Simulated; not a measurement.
# Geometry relaxation, with input and output: Rb3H2 (charge +1)

Rb3H2, charge +1, computed with RKS r2SCAN-D4/def2-TZVP.

The geometry: GFN1-xTB start. Figures and captions count atoms from 1; the log counts them from 0 in places.

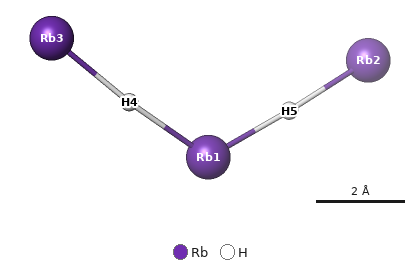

**Figure 1.** The input geometry (ball-and-stick view, seen at a tilt; atoms are numbered from 1 in the order of the input). Sticks mark near contacts.

The input
```yaml
crystal:
  periodic: [false, false, false]
  atoms:
    - {symbol: Rb, position_ang: [-1.007700, -0.177440, 1.044230]}
    - {symbol: Rb, position_ang: [3.714310, -1.293530, 1.909520]}
    - {symbol: Rb, position_ang: [-2.285100, 1.478660, -3.375870]}
    - {symbol: H, position_ang: [-1.763180, 0.746020, -1.101390]}
    - {symbol: H, position_ang: [1.341670, -0.753700, 1.523530]}
basis:
  gaussian: {orbitals: def2-TZVP}
total_charge: 1
hamiltonian: {xc: r2scan, dispersion: d4}
scf: {lower_state_search: "off"}
output: {orbitals: {seedname: orbitals}}
relax: {f_tol: 0.02, max_steps: 100}
```

Command:
```bash
dft run in.yaml --threads 4 --pin off --events-out ev --progress --plain --max-ram 3916MiB
```

The program's output
```
Functional definition: r2SCAN
  name "r2SCAN"
  cite "Furness, Kaplan, Ning, Perdew & Sun, J. Phys. Chem. Lett. 11, 8208 (2020) doi:10.1021/acs.jpclett.0c02405"
  cite "Furness, Kaplan, Ning, Perdew & Sun, J. Phys. Chem. Lett. 11, 9248 (2020) doi:10.1021/acs.jpclett.0c03077"
  parent r2scan
  parameter k0 = 0.174
  parameter k1 = 0.065
  parameter a1 = 4.9479
  exchange = r2scan_x(k0 = k0, k1 = k1, a1 = a1)
  correlation = r2scan_c
these checks for a lower state are left out or cut short: stability, starts, cluster_reference, orbital_swaps, neighbouring_geometries, increment
1060 factors; their error is unknown
mean field evaluation 1: about -1992.0496 eV, gradient 3.0e1 eV
mean field evaluation 2: about -1981.0509 eV, gradient 4.3e1 eV
mean field evaluation 4: about -1996.4964 eV, gradient 1.3e0 eV
mean field evaluation 8: about -1996.5079 eV, gradient 1.2e-2 eV
mean field evaluation 16: about -1996.5079 eV, gradient 4.1e-6 eV
mean field -1996.50785271 eV, -73.3703103053 hartree, gradient 4.1e-6 eV, S^2 0.000000; 0 other end points of the search recorded, 0 dependent functions left out
the calculation of the forces begins
reference -1996.50787481 eV, -73.3703111178 hartree; 14, 14 occupied and 97, 97 virtual orbitals, 1060 factors
relax step   1: F+E_penalty+E_count = -1996.52816226 eV  Δ(F+E_penalty+E_count) = +0.000e0 eV  max|allowed force component| = 3.179e-1 eV/Å  Δτ_max = 0.0000 Å  (13 SCF iters, accepted)
these checks for a lower state are left out or cut short: stability, starts, cluster_reference, orbital_swaps, neighbouring_geometries, increment
1060 factors; their error is unknown
mean field -1996.58878103 eV, -73.3732843662 hartree, gradient 2.3e-6 eV, S^2 0.000000; 0 other end points of the search recorded, 0 dependent functions left out
the calculation of the forces begins
reference -1996.58880327 eV, -73.3732851835 hartree; 14, 14 occupied and 97, 97 virtual orbitals, 1060 factors
relax step   2: F+E_penalty+E_count = -1996.60813745 eV  Δ(F+E_penalty+E_count) = -7.998e-2 eV  max|allowed force component| = 1.111e-1 eV/Å  Δτ_max = 0.1957 Å  (15 SCF iters, accepted)
these checks for a lower state are left out or cut short: stability, starts, cluster_reference, orbital_swaps, neighbouring_geometries, increment
1060 factors; their error is unknown
mean field -1996.60369618 eV, -73.3738324882 hartree, gradient 2.0e-6 eV, S^2 0.000000; 0 other end points of the search recorded, 0 dependent functions left out
the calculation of the forces begins
reference -1996.60371878 eV, -73.3738333187 hartree; 14, 14 occupied and 97, 97 virtual orbitals, 1060 factors
relax step   3: F+E_penalty+E_count = -1996.62267187 eV  Δ(F+E_penalty+E_count) = -1.453e-2 eV  max|allowed force component| = 4.687e-2 eV/Å  Δτ_max = 0.1405 Å  (16 SCF iters, accepted)
these checks for a lower state are left out or cut short: stability, starts, cluster_reference, orbital_swaps, neighbouring_geometries, increment
1060 factors; their error is unknown
mean field evaluation 32: about -1996.6127 eV, gradient 4.1e-3 eV
mean field -1996.61203366 eV, -73.3741388847 hartree, gradient 1.6e-6 eV, S^2 0.000000; 0 other end points of the search recorded, 0 dependent functions left out
the calculation of the forces begins
reference -1996.61205645 eV, -73.3741397223 hartree; 14, 14 occupied and 97, 97 virtual orbitals, 1060 factors
relax step   4: F+E_penalty+E_count = -1996.63072469 eV  Δ(F+E_penalty+E_count) = -8.053e-3 eV  max|allowed force component| = 2.341e-2 eV/Å  Δτ_max = 0.1513 Å  (16 SCF iters, accepted)
these checks for a lower state are left out or cut short: stability, starts, cluster_reference, orbital_swaps, neighbouring_geometries, increment
1060 factors; their error is unknown
mean field -1996.61911223 eV, -73.3743990176 hartree, gradient 1.3e-6 eV, S^2 0.000000; 0 other end points of the search recorded, 0 dependent functions left out
the calculation of the forces begins
reference -1996.61913504 eV, -73.3743998556 hartree; 14, 14 occupied and 97, 97 virtual orbitals, 1060 factors
relax step   5: F+E_penalty+E_count = -1996.63758041 eV  Δ(F+E_penalty+E_count) = -6.856e-3 eV  max|allowed force component| = 5.695e-2 eV/Å  Δτ_max = 0.1906 Å  (16 SCF iters, accepted)
these checks for a lower state are left out or cut short: stability, starts, cluster_reference, orbital_swaps, neighbouring_geometries, increment
1060 factors; their error is unknown
mean field -1996.62367600 eV, -73.3745667329 hartree, gradient 1.2e-6 eV, S^2 0.000000; 0 other end points of the search recorded, 0 dependent functions left out
the calculation of the forces begins
reference -1996.62369885 eV, -73.3745675725 hartree; 14, 14 occupied and 97, 97 virtual orbitals, 1060 factors
relax step   6: F+E_penalty+E_count = -1996.64193043 eV  Δ(F+E_penalty+E_count) = -4.350e-3 eV  max|allowed force component| = 6.117e-2 eV/Å  Δτ_max = 0.1951 Å  (16 SCF iters, accepted)
these checks for a lower state are left out or cut short: stability, starts, cluster_reference, orbital_swaps, neighbouring_geometries, increment
1060 factors; their error is unknown
mean field -1996.62620245 eV, -73.3746595784 hartree, gradient 9.3e-7 eV, S^2 0.000000; 0 other end points of the search recorded, 0 dependent functions left out
the calculation of the forces begins
reference -1996.62622532 eV, -73.3746604186 hartree; 14, 14 occupied and 97, 97 virtual orbitals, 1060 factors
relax step   7: F+E_penalty+E_count = -1996.64434943 eV  Δ(F+E_penalty+E_count) = -2.419e-3 eV  max|allowed force component| = 4.325e-2 eV/Å  Δτ_max = 0.1130 Å  (16 SCF iters, accepted)
these checks for a lower state are left out or cut short: stability, starts, cluster_reference, orbital_swaps, neighbouring_geometries, increment
1060 factors; their error is unknown
mean field evaluation 64: about -1996.6277 eV, gradient 9.3e-7 eV
mean field -1996.62766549 eV, -73.3747133439 hartree, gradient 9.3e-7 eV, S^2 0.000000; 0 other end points of the search recorded, 0 dependent functions left out
the calculation of the forces begins
reference -1996.62768844 eV, -73.3747141872 hartree; 14, 14 occupied and 97, 97 virtual orbitals, 1060 factors
relax step   8: F+E_penalty+E_count = -1996.64564687 eV  Δ(F+E_penalty+E_count) = -1.297e-3 eV  max|allowed force component| = 3.156e-2 eV/Å  Δτ_max = 0.1950 Å  (16 SCF iters, accepted)
these checks for a lower state are left out or cut short: stability, starts, cluster_reference, orbital_swaps, neighbouring_geometries, increment
1060 factors; their error is unknown
mean field -1996.62894817 eV, -73.3747604814 hartree, gradient 2.6e-6 eV, S^2 0.000000; 0 other end points of the search recorded, 0 dependent functions left out
the calculation of the forces begins
reference -1996.62897114 eV, -73.3747613257 hartree; 14, 14 occupied and 97, 97 virtual orbitals, 1060 factors
relax step   9: F+E_penalty+E_count = -1996.64683372 eV  Δ(F+E_penalty+E_count) = -1.187e-3 eV  max|allowed force component| = 2.751e-2 eV/Å  Δτ_max = 0.1327 Å  (14 SCF iters, accepted)
these checks for a lower state are left out or cut short: stability, starts, cluster_reference, orbital_swaps, neighbouring_geometries, increment
1060 factors; their error is unknown
mean field -1996.62931511 eV, -73.3747739664 hartree, gradient 2.8e-6 eV, S^2 0.000000; 0 other end points of the search recorded, 0 dependent functions left out
the calculation of the forces begins
reference -1996.62933802 eV, -73.3747748084 hartree; 14, 14 occupied and 97, 97 virtual orbitals, 1060 factors
relax step  10: F+E_penalty+E_count = -1996.64724249 eV  Δ(F+E_penalty+E_count) = -4.088e-4 eV  max|allowed force component| = 7.311e-3 eV/Å  Δτ_max = 0.0382 Å  (14 SCF iters, accepted)
```

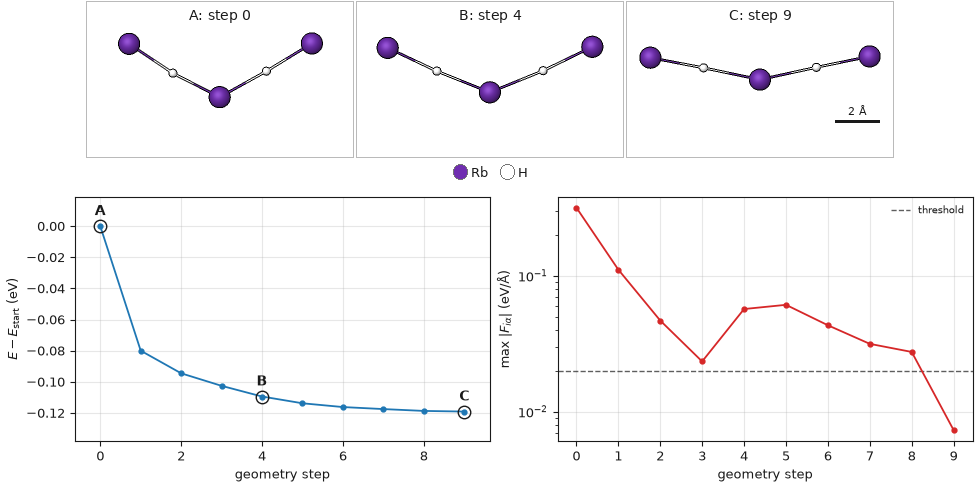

**Figure 2.** Frames of the relaxation (ball-and-stick view, seen at a tilt) above the curves, on which the letters mark them (the first geometry is step 0 here and step 1 in the log).

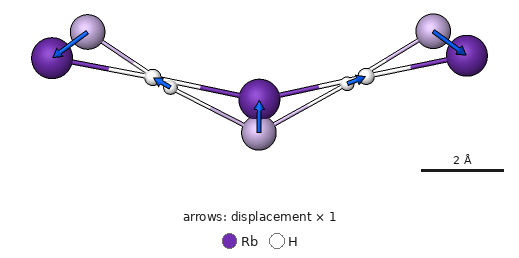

**Figure 3.** Start (faint) and end (solid) with the displacements as blue arrows, at true length (ball-and-stick view, seen at a tilt). The two geometries are laid on each other by the best rigid fit. Rb3 moves most after the best rigid fit: 1.08 Å. By element the largest moves are Rb 1.08 Å, H 0.50 Å. Distances before and after: Rb1–H4 2.455 → 2.674 Å, Rb1–H5 2.466 → 2.673 Å, Rb3–H4 2.446 → 2.514 Å, Rb2–H5 2.464 → 2.515 Å. Among the angles that change: H4–Rb1–H5 123.4° → 155.7°, Rb1–H4–Rb3 172.3° → 178.7°. After 9 geometry steps the energy has fallen by 0.119 eV. Largest force component: 0.32 eV/Å at the start, 0.0073 eV/Å at the end. (Atoms are counted from 1 in the order of the input.)

```
Total energy: -1996.64726540 eV, -73.3754336274 hartree
Atom 0 at    -0.442822    -0.081358     0.462185 Å, force     0.007311     0.006285    -0.005515 eV/Å
Atom 1 at     3.882192    -1.647342     2.861472 Å, force    -0.000143     0.003974    -0.002106 eV/Å
Atom 2 at    -3.330248     1.724905    -3.450535 Å, force     0.002799     0.002532    -0.000804 eV/Å
Atom 3 at    -1.908590     0.867716    -1.562440 Å, force    -0.003202    -0.007102     0.006800 eV/Å
Atom 4 at     1.799468    -0.863911     1.689338 Å, force    -0.006765    -0.005689     0.001624 eV/Å
Dipole moment:     0.159383     0.000785    -0.181675 e Å
Checks for a lower state left out: stability, starts, cluster_reference, orbital_swaps, neighbouring_geometries, increment
```

Trajectory as extended XYZ (Å, eV, eV/Å), 10 frames, from step=1 to step=10
```
5
Properties=species:S:1:pos:R:3:forces:R:3 step=1 energy=-1996.52816
Rb   -1.0077   -0.1774    1.0442   -0.2639  -0.0559   0.3179
Rb    3.7143   -1.2935    1.9095    0.1383  -0.0357   0.0404
Rb   -2.2851    1.4787   -3.3759   -0.0673   0.0755  -0.1754
H    -1.7632    0.7460   -1.1014   -0.0875   0.0905  -0.2429
H     1.3417   -0.7537    1.5235    0.2804  -0.0744   0.0599
5
Properties=species:S:1:pos:R:3:forces:R:3 step=2 energy=-1996.60814
Rb   -1.1316   -0.1958    1.1946    0.0825   0.0273  -0.0977
Rb    3.8560   -1.3350    1.9627    0.0549  -0.0139   0.0136
Rb   -2.3604    1.5473   -3.5181   -0.0225   0.0258  -0.0467
H    -1.8243    0.7794   -1.2158   -0.0038  -0.0499   0.1063
H     1.4603   -0.7959    1.5766   -0.1111   0.0107   0.0245
5
Properties=species:S:1:pos:R:3:forces:R:3 step=3 energy=-1996.62267
Rb   -1.0372   -0.1695    1.0940    0.0290   0.0083  -0.0307
Rb    3.8974   -1.3680    2.0393    0.0263  -0.0128   0.0211
Rb   -2.4507    1.5826   -3.5454   -0.0289   0.0169  -0.0233
H    -1.8982    0.7829   -1.2454    0.0204  -0.0255   0.0401
H     1.4886   -0.8280    1.6576   -0.0469   0.0132  -0.0070
5
Properties=species:S:1:pos:R:3:forces:R:3 step=4 energy=-1996.63072
Rb   -0.9406   -0.1449    0.9937    0.0044  -0.0037   0.0042
Rb    3.9298   -1.4176    2.1598   -0.0097  -0.0057   0.0181
Rb   -2.5942    1.6276   -3.5621   -0.0195  -0.0005   0.0135
H    -1.9213    0.7765   -1.2933    0.0123   0.0050  -0.0234
H     1.5263   -0.8415    1.7019    0.0126   0.0049  -0.0123
5
Properties=species:S:1:pos:R:3:forces:R:3 step=5 energy=-1996.63758
Rb   -0.8444   -0.1317    0.8908    0.0056  -0.0036   0.0071
Rb    3.9486   -1.4814    2.3242   -0.0371   0.0059   0.0046
Rb   -2.7805    1.6676   -3.5643    0.0034  -0.0159   0.0443
H    -1.9076    0.7853   -1.3579   -0.0144   0.0227  -0.0570
H     1.5838   -0.8399    1.7072    0.0425  -0.0091   0.0010
5
Properties=species:S:1:pos:R:3:forces:R:3 step=6 energy=-1996.64193
Rb   -0.7321   -0.1116    0.7754    0.0078  -0.0026  -0.0020
Rb    3.9540   -1.5395    2.5104   -0.0528   0.0131  -0.0130
Rb   -2.9702    1.6986   -3.5524    0.0223  -0.0239   0.0570
H    -1.9051    0.8066   -1.4253   -0.0310   0.0279  -0.0612
H     1.6535   -0.8541    1.6919    0.0536  -0.0145   0.0192
5
Properties=species:S:1:pos:R:3:forces:R:3 step=7 energy=-1996.64435
Rb   -0.6588   -0.1125    0.6914    0.0100   0.0045  -0.0035
Rb    3.9408   -1.5787    2.6134   -0.0400   0.0150  -0.0134
Rb   -3.0810    1.7055   -3.5315    0.0227  -0.0156   0.0427
H    -1.8999    0.8322   -1.4660   -0.0301   0.0149  -0.0433
H     1.6989   -0.8465    1.6927    0.0374  -0.0188   0.0174
5
Properties=species:S:1:pos:R:3:forces:R:3 step=8 energy=-1996.64565
Rb   -0.5205   -0.0550    0.5666    0.0052  -0.0105  -0.0180
Rb    3.9183   -1.6060    2.7878   -0.0316   0.0036  -0.0206
Rb   -3.2429    1.7393   -3.4857    0.0171  -0.0180   0.0218
H    -1.9160    0.8223   -1.5405   -0.0138   0.0200  -0.0075
H     1.7610   -0.9006    1.6718    0.0230   0.0049   0.0242
5
Properties=species:S:1:pos:R:3:forces:R:3 step=9 energy=-1996.64683
Rb   -0.4396   -0.0745    0.4632   -0.0016   0.0036  -0.0024
Rb    3.9113   -1.6436    2.8500   -0.0275   0.0094  -0.0103
Rb   -3.3154    1.7324   -3.4800    0.0094  -0.0067   0.0208
H    -1.9435    0.8667   -1.5470    0.0027  -0.0008  -0.0097
H     1.7872   -0.8810    1.7137    0.0170  -0.0055   0.0015
5
Properties=species:S:1:pos:R:3:forces:R:3 step=10 energy=-1996.64724
Rb   -0.4428   -0.0814    0.4622    0.0073   0.0063  -0.0055
Rb    3.8822   -1.6473    2.8615   -0.0001   0.0040  -0.0021
Rb   -3.3302    1.7249   -3.4505    0.0028   0.0025  -0.0008
H    -1.9086    0.8677   -1.5624   -0.0032  -0.0071   0.0068
H     1.7995   -0.8639    1.6893   -0.0068  -0.0057   0.0016
```

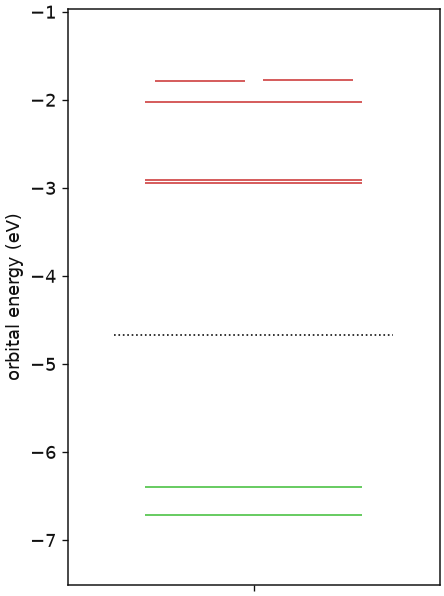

**Figure 4.** Orbital energies near the frontier; the dotted line parts filled from empty levels, and levels within 0.02 eV of each other stand side by side. Highest filled −6.40 eV, lowest empty −2.95 eV, 3.45 eV apart.

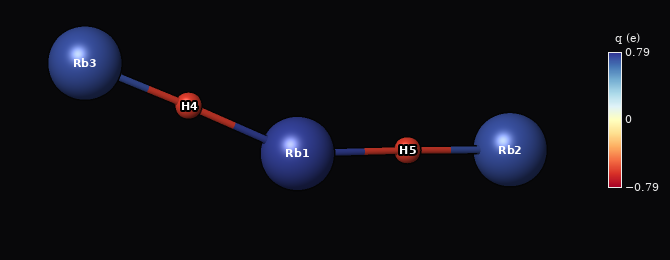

**Figure 5.** Mulliken charges, as the colour of each atom (ball-and-stick view, seen at a tilt; atoms are numbered from 1 in the order of the input; Mulliken charges depend strongly on the basis). By element: Rb +0.72 to +0.76 and H −0.60 e.

Summary

```tsv
quantity	value
outcome	converged
total energy	−1996.6473 eV
mean-field energy	−1996.6293 eV
dispersion energy	−0.0179 eV
HOMO	−6.40 eV
LUMO	−2.95 eV
largest force (length of the vector) at the end	0.011 eV/Å
hardware	4 threads of Arm Neoverse V2, 23 GiB of memory available, shared host
wall time	15 s (CPU time 54 s)
peak memory	0.16 GiB
```
